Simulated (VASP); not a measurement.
# A VASP study of VO2 (PBEsol + U): structure first, properties next, part 9 of 14

Wanted: the relaxed cell of VO2 and its properties. The start is a cell from a database of measured crystal structures.

VASP 6.6.1, plane waves and PAW; the level of theory is named at each step.

Still holding for the runs below: The magnetic order is the lowest of the few collinear ones that converged above; longer or canted patterns were not tried.

So far, gap on the k-mesh (eV): step 2 (magnetic order: ferromagnetic) 1.48; step 3 (magnetic order: antiferromagnetic within the cell) 1.76; step 6 (magnetic order: antiferromagnetic, q = (1/2, 1/2, 0)) 1.57; step 9 (full relaxation (PBEsol + U)) 1.29; step 10 (second relaxation) 1.25.

The database entry behind the starting cell differs from later determinations by our own check (a about 0.6 % short), so it need not match the best structure at ambient conditions.

**11. Single point with fields (PBEsol + U)**

Level of this step: PBEsol, DFT+U (V d 5 eV), spin-polarised from a ferromagnetic start; plane waves and PAW (V_sv, O) (VASP).

A single point on the relaxed cell gives a clean self-consistent state, with density, ELF and potential written out.

Input file INCAR:

```
SYSTEM = VO2
PREC = Accurate
ENCUT = 520
EDIFF = 1E-06
NELM = 100
ISMEAR = 0
SIGMA = 0.05
LREAL = .FALSE.
ALGO = Normal
GGA = PS
NBANDS = 36
ISPIN = 2
MAGMOM = 1.07 1.07 -0.05 -0.05 -0.05 -0.05
LDAU = .TRUE.
LDAUTYPE = 2
LDAUL = 2 -1
LDAUU = 5 0
LDAUJ = 0 0
LDAUPRINT = 1
LASPH = .TRUE.
LMAXMIX = 4
LORBIT = 11
LWAVE = .FALSE.
LCHARG = .TRUE.
ISIF = 2
LELF = .TRUE.
LVHAR = .TRUE.
```

Input file POSCAR:

```
VO2
1.0
    4.4775471538      0.0000000000      0.0000000000
    0.0000000000      4.4775471538      0.0000000000
    0.0000000000      0.0000000000      3.0190919080
V O
2 4
Direct
    0.0000000000      0.0000000000      0.0000000000
    0.5000000000      0.5000000000      0.5000000000
    0.3003669100      0.3003669100      0.0000000000
    0.1996330900      0.8003669100      0.5000000000
    0.6996330900      0.6996330900      0.0000000000
    0.8003669100      0.1996330900      0.5000000000
```

Input file KPOINTS:

```
Automatic mesh
0
Gamma
5 5 7
0 0 0
```

The projector-augmented-wave data sets are V_sv and O (PBE family, release 64).

On the command line:

```sh
mpirun -np 8 vasp_std
```

What it wrote:

```text
[banner, memory and clock lines left out]
running    8 mpi-ranks, on    1 nodes
 distrk:  each k-point on    8 cores,    1 groups
 distr:  one band on    1 cores,    8 groups

 POSCAR found type information on POSCAR V O
 POSCAR found :  2 types and       6 ions
 [... a notice as in an earlier step ...]

 [... a notice as in an earlier step ...]

 LDA part: xc-table for (Slater+PW92), standard interpolation
|                                                                             |
|           W    W    AA    RRRRR   N    N  II  N    N   GGGG   !!!           |
|           W    W   A  A   R    R  NN   N  II  NN   N  G    G  !!!           |
|           W    W  A    A  R    R  N N  N  II  N N  N  G       !!!           |
|           W WW W  AAAAAA  RRRRR   N  N N  II  N  N N  G  GGG   !            |
|           WW  WW  A    A  R   R   N   NN  II  N   NN  G    G                |
|           W    W  A    A  R    R  N    N  II  N    N   GGGG   !!!           |
|                                                                             |
|     The number of bands has been changed from the values supplied in        |
|     The orbitals not found in the WAVECAR file will be initialized with     |
|     random numbers, which is usually adequate. For correlated               |
|     calculations, however, you should redo the groundstate calculation.     |
|     I found NBANDS = 36. Now, NBANDS = 40.                                  |
|                                                                             |

 POSCAR, INCAR and KPOINTS ok, starting setup
 FFT: planning ... GRIDC
 FFT: planning ... GRID_SOFT
 FFT: planning ... GRID
 WAVECAR not read
 entering main loop
       N       E                     dE             d eps       ncg     rms          rms(c)
DAV:   1     0.608486483743E+03    0.60849E+03   -0.26424E+04  3856   0.135E+03
DAV:   2    -0.189925122434E+02   -0.62748E+03   -0.58713E+03  4120   0.438E+02
DAV:   3    -0.623032592158E+02   -0.43311E+02   -0.42742E+02  4504   0.126E+02
DAV:   4    -0.627872077764E+02   -0.48395E+00   -0.48365E+00  4056   0.144E+01
DAV:   5    -0.627909227196E+02   -0.37149E-02   -0.37147E-02  4472   0.134E+00    0.446E+01
DAV:   6    -0.481187728768E+02    0.14672E+02   -0.57344E+01  4488   0.699E+01    0.223E+01
DAV:   7    -0.470830927835E+02    0.10357E+01   -0.22155E+01  4024   0.476E+01    0.190E+01
DAV:   8    -0.465342763442E+02    0.54882E+00   -0.18225E+00  4208   0.130E+01    0.819E+00
DAV:   9    -0.463811796264E+02    0.15310E+00   -0.57438E-01  4256   0.828E+00    0.235E+00
DAV:  10    -0.464732606595E+02   -0.92081E-01   -0.11751E-01  4104   0.259E+00    0.169E+00
DAV:  11    -0.464949963565E+02   -0.21736E-01   -0.17399E-02  4256   0.123E+00    0.489E-01
DAV:  12    -0.464964962550E+02   -0.14999E-02   -0.87456E-03  4296   0.798E-01    0.197E-01
DAV:  13    -0.464966175770E+02   -0.12132E-03   -0.44153E-04  4168   0.175E-01    0.995E-02
DAV:  14    -0.464967148500E+02   -0.97273E-04   -0.19867E-04  4176   0.928E-02    0.411E-02
DAV:  15    -0.464967282185E+02   -0.13368E-04   -0.23764E-05  4120   0.494E-02    0.289E-02
DAV:  16    -0.464967358512E+02   -0.76327E-05   -0.13455E-05  4048   0.358E-02    0.747E-03
DAV:  17    -0.464967363814E+02   -0.53016E-06   -0.13740E-06  3128   0.996E-03
   1 F= -.46496736E+02 E0= -.46496736E+02  d E =-.621240E-36  mag=     2.0000
```

Run time: 26 s. Hardware: 8 MPI ranks of AMD EPYC 7R43, shared host; peak memory 0.83 GiB.

OUTCAR, selected parts (step 11):

```text
   k-points           NKPTS =     24   k-points in BZ     NKDIM =     24   number of bands    NBANDS=     40

   ENCUT  =  520.0 eV  38.22 Ry    6.18 a.u.   8.33  8.33  5.61*2*pi/ulx,y,z

   NELECT =      50.0000    total number of electrons

atom =   1  type =  1  l = 2

 onsite density matrix

spin component  1

  0.5455  0.0000  0.2543  0.0000 -0.0000
  0.0000  0.2127  0.0000 -0.0798  0.0000
  0.2543  0.0000  0.7726  0.0000  0.0000
  0.0000 -0.0798  0.0000  0.2127  0.0000
 -0.0000  0.0000  0.0000  0.0000  0.1570

spin component  2

  0.2272  0.0000 -0.1169  0.0000  0.0000
  0.0000  0.1826  0.0000 -0.0805  0.0000
 -0.1169  0.0000  0.1298  0.0000  0.0000
  0.0000 -0.0805  0.0000  0.1826  0.0000
  0.0000  0.0000  0.0000  0.0000  0.1144

 occupancies and eigenvectors

  o =  0.0519  v =  0.0000  0.0000  0.0000  0.0000  0.0000 -0.5547 -0.0000 -0.8320  0.0000  0.0000      0.0000  0.0000  0.0000  0.0000  0.0000  0.0000  0.0000  0.0000  0.0000  0.0000
  o =  0.1021  v =  0.0000  0.0000  0.0000  0.0000  0.0000  0.0000 -0.7071  0.0000 -0.7071 -0.0000      0.0000  0.0000  0.0000  0.0000  0.0000  0.0000  0.0000  0.0000  0.0000  0.0000
  o =  0.1144  v =  0.0000  0.0000  0.0000  0.0000  0.0000 -0.0000  0.0000 -0.0000  0.0000 -1.0000      0.0000  0.0000  0.0000  0.0000  0.0000  0.0000  0.0000  0.0000  0.0000  0.0000
  o =  0.1330  v =  0.0000 -0.7071  0.0000 -0.7071  0.0000  0.0000  0.0000  0.0000  0.0000  0.0000      0.0000  0.0000  0.0000  0.0000  0.0000  0.0000  0.0000  0.0000  0.0000  0.0000
  o =  0.1570  v =  0.0000  0.0000 -0.0000  0.0000  1.0000  0.0000  0.0000  0.0000  0.0000  0.0000      0.0000  0.0000  0.0000  0.0000  0.0000  0.0000  0.0000  0.0000  0.0000  0.0000
  o =  0.2631  v =  0.0000  0.0000  0.0000  0.0000  0.0000  0.0000 -0.7071  0.0000  0.7071 -0.0000      0.0000  0.0000  0.0000  0.0000  0.0000  0.0000  0.0000  0.0000  0.0000  0.0000
  o =  0.2925  v =  0.0000 -0.7071  0.0000  0.7071  0.0000  0.0000  0.0000  0.0000  0.0000  0.0000      0.0000  0.0000  0.0000  0.0000  0.0000  0.0000  0.0000  0.0000  0.0000  0.0000
  o =  0.3051  v =  0.0000  0.0000  0.0000  0.0000  0.0000 -0.8320 -0.0000  0.5547  0.0000  0.0000      0.0000  0.0000  0.0000  0.0000  0.0000  0.0000  0.0000  0.0000  0.0000  0.0000
  o =  0.3805  v = -0.8390  0.0000  0.5442  0.0000  0.0000  0.0000  0.0000  0.0000  0.0000  0.0000      0.0000  0.0000  0.0000  0.0000  0.0000  0.0000  0.0000  0.0000  0.0000  0.0000
  o =  0.9376  v = -0.5442 -0.0000 -0.8390  0.0000 -0.0000  0.0000  0.0000  0.0000  0.0000  0.0000      0.0000  0.0000  0.0000  0.0000  0.0000  0.0000  0.0000  0.0000  0.0000  0.0000

atom =   2  type =  1  l = 2

 onsite density matrix

spin component  1

  0.5455  0.0000 -0.2543  0.0000  0.0000
  0.0000  0.2127  0.0000  0.0798  0.0000
 -0.2543  0.0000  0.7726  0.0000  0.0000
  0.0000  0.0798  0.0000  0.2127  0.0000
  0.0000  0.0000  0.0000  0.0000  0.1570

spin component  2

  0.2272  0.0000  0.1169  0.0000 -0.0000
  0.0000  0.1826  0.0000  0.0805  0.0000
  0.1169  0.0000  0.1298  0.0000  0.0000
  0.0000  0.0805  0.0000  0.1826  0.0000
 -0.0000  0.0000  0.0000  0.0000  0.1144

 occupancies and eigenvectors

  o =  0.0519  v =  0.0000  0.0000  0.0000  0.0000  0.0000 -0.5547 -0.0000  0.8320  0.0000 -0.0000      0.0000  0.0000  0.0000  0.0000  0.0000  0.0000  0.0000  0.0000  0.0000  0.0000
  o =  0.1021  v =  0.0000  0.0000  0.0000  0.0000  0.0000  0.0000 -0.7071  0.0000  0.7071  0.0000      0.0000  0.0000  0.0000  0.0000  0.0000  0.0000  0.0000  0.0000  0.0000  0.0000
  o =  0.1144  v =  0.0000  0.0000  0.0000  0.0000  0.0000 -0.0000  0.0000  0.0000  0.0000  1.0000      0.0000  0.0000  0.0000  0.0000  0.0000  0.0000  0.0000  0.0000  0.0000  0.0000
  o =  0.1330  v =  0.0000  0.7071  0.0000 -0.7071  0.0000  0.0000  0.0000  0.0000  0.0000  0.0000      0.0000  0.0000  0.0000  0.0000  0.0000  0.0000  0.0000  0.0000  0.0000  0.0000
  o =  0.1570  v =  0.0000  0.0000  0.0000  0.0000 -1.0000  0.0000  0.0000  0.0000  0.0000  0.0000      0.0000  0.0000  0.0000  0.0000  0.0000  0.0000  0.0000  0.0000  0.0000  0.0000
  o =  0.2631  v =  0.0000  0.0000  0.0000  0.0000  0.0000  0.0000 -0.7071  0.0000 -0.7071  0.0000      0.0000  0.0000  0.0000  0.0000  0.0000  0.0000  0.0000  0.0000  0.0000  0.0000
  o =  0.2925  v =  0.0000 -0.7071  0.0000 -0.7071 -0.0000  0.0000  0.0000  0.0000  0.0000  0.0000      0.0000  0.0000  0.0000  0.0000  0.0000  0.0000  0.0000  0.0000  0.0000  0.0000
  o =  0.3051  v =  0.0000  0.0000  0.0000  0.0000  0.0000 -0.8320 -0.0000 -0.5547  0.0000 -0.0000      0.0000  0.0000  0.0000  0.0000  0.0000  0.0000  0.0000  0.0000  0.0000  0.0000
  o =  0.3805  v = -0.8390  0.0000 -0.5442  0.0000 -0.0000  0.0000  0.0000  0.0000  0.0000  0.0000      0.0000  0.0000  0.0000  0.0000  0.0000  0.0000  0.0000  0.0000  0.0000  0.0000
  o =  0.9376  v = -0.5442 -0.0000  0.8390  0.0000  0.0000  0.0000  0.0000  0.0000  0.0000  0.0000      0.0000  0.0000  0.0000  0.0000  0.0000  0.0000  0.0000  0.0000  0.0000  0.0000

 E-fermi :   5.4837

 spin component 1
 k-point     1 :       0.0000    0.0000    0.0000
  band No.  band energies     occupation
    ...
     22       3.3859      1.00000
     23       4.0628      1.00000
     24       4.4893      1.00000
     25       4.4893      1.00000
     26       5.0538      1.00000
     27       6.5128      0.00000
     28       6.6277      0.00000
     29       6.6277      0.00000
     30       7.3931      0.00000
     31       8.6905      0.00000
    ...

 k-point     2 :       0.2000    0.0000    0.0000
  band No.  band energies     occupation
    ...
     22       3.5149      1.00000
     23       3.7261      1.00000
     24       3.9548      1.00000
     25       4.3068      1.00000
     26       4.8761      1.00000
     27       6.8058      0.00000
     28       6.8073      0.00000
     29       6.9163      0.00000
     30       7.8907      0.00000
     31       8.4984      0.00000
    ...

  Total       -0.0238694     -0.0238694      0.0089396      0.0000000      0.0000000      0.0000000
  in kB       -0.6318222     -0.6318222      0.2366302      0.0000000      0.0000000      0.0000000
  external PRESSURE =      -0.3423381 kB  Pullay stress =       0.0000000 kB

 POSITION                                       TOTAL-FORCE (eV/Angst)
 -----------------------------------------------------------------------------------
      0.00000      0.00000      0.00000         0.000000      0.000000     -0.000000
      2.23877      2.23877      1.50955         0.000000      0.000000     -0.000000
      1.34491      1.34491      0.00000         0.003247      0.003247      0.000000
      0.89387      3.58368      1.50955        -0.003247      0.003247      0.000000
      3.13264      3.13264      0.00000        -0.003247     -0.003247     -0.000000
      3.58368      0.89387      1.50955         0.003247     -0.003247     -0.000000
 -----------------------------------------------------------------------------------
    total drift:                                0.000000      0.000000      0.000000

  FREE ENERGIE OF THE ION-ELECTRON SYSTEM (eV)
  ---------------------------------------------------
  free  energy   TOTEN  =       -46.4967363814 eV

  energy  without entropy=      -46.4967363814  energy(sigma->0) =      -46.49673638

[... 6 parts as in an earlier step ...]

[... 15 further parts left out ...]
```

With spin, VASP writes an ELF for each channel.

This step gave:

| Property | Result |
| --- | --- |
| electronic steps | 17 |
| bands | 40 |
| Fermi energy | 5.484 eV |
| pressure | -0.03423 GPa |
| gap on the k-mesh | 1.247 eV |

Valence electrons inside each PAW sphere by angular momentum. Sphere charges, by row:

```tsv
atom	s (e)	p (e)	d (e)	tot (e)
V1	2.293	6.343	2.706	11.34
V2	2.293	6.343	2.706	11.34
O3	1.563	3.488	0	5.051
O4	1.563	3.488	0	5.051
O5	1.563	3.488	0	5.051
O6	1.563	3.488	0	5.051
```

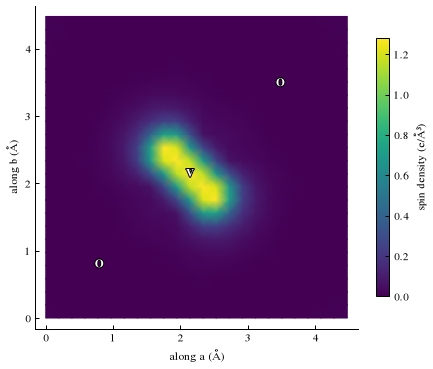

Spin density in the ab plane at fractional z = 0.000, with atoms of V and O within 0.2 Å of it. The map starts off the cell's origin, so that atoms lie inside it.

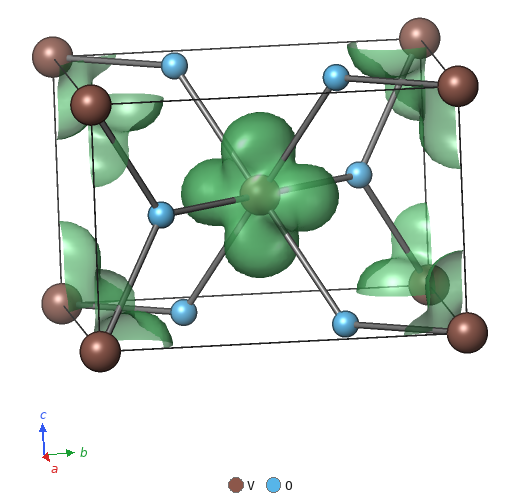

Surface of spin density = 0.12 e/Å³, which holds about 70 % of the integral of its size.

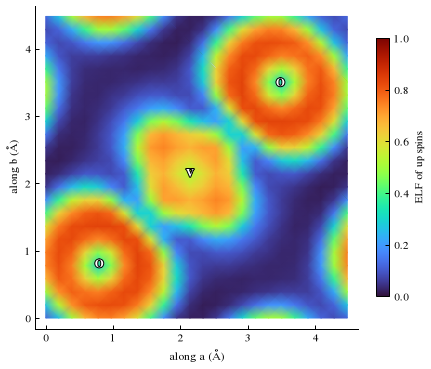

ELF of up spins in the ab plane at fractional z = 0.000, with atoms of V and O within 0.2 Å of it. It is the smooth field of the valence electrons, not physical close to the nuclei. The map starts off the cell's origin, so that atoms lie inside it.

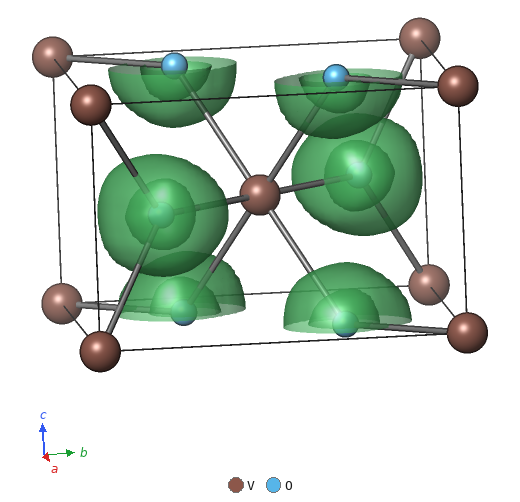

Surface of ELF of up spins = 0.77.

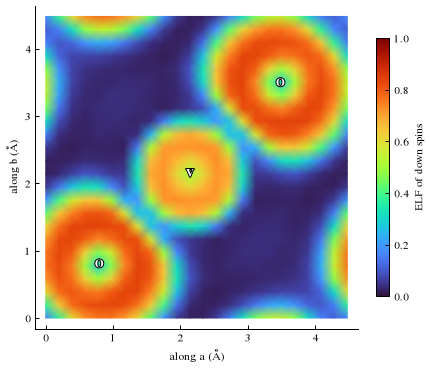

ELF of down spins in the ab plane at fractional z = 0.000, with atoms of V and O within 0.2 Å of it. It is the smooth field of the valence electrons, not physical close to the nuclei. The map starts off the cell's origin, so that atoms lie inside it.

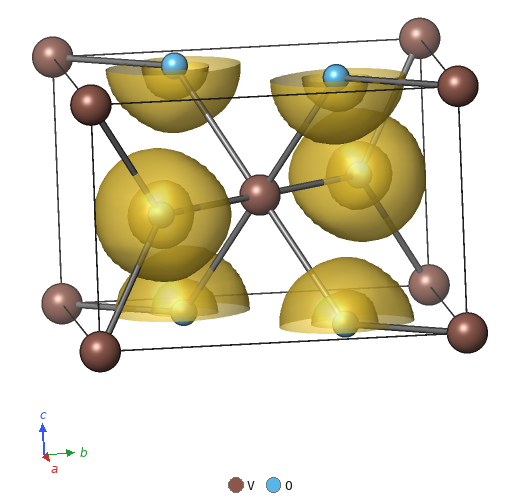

Surface of ELF of down spins = 0.76.

In this run the pressure is -0.03 GPa, small enough to go on.

(Part 9 of 14 ends here.)

[Lines on the potential files, build, host, timing and source positions are cut from VASP's logs without a mark.]

[Logs are printed without paths, hosts, clocks, repeated set-up lines and the standing remarks that a program may print on its own settings, such as how far it seeks lower states.]

[Hosts, paths, dates, database ids (printed as entryN), source tags and the programs' standing remarks are cut or masked in the printed files.]

[A measured line is paired with the nearest computed mode of its activity, which favours agreement.]

[In band tables of VASP the shares of atoms and orbitals are scaled to a sum of 1 inside the atoms' spheres.]
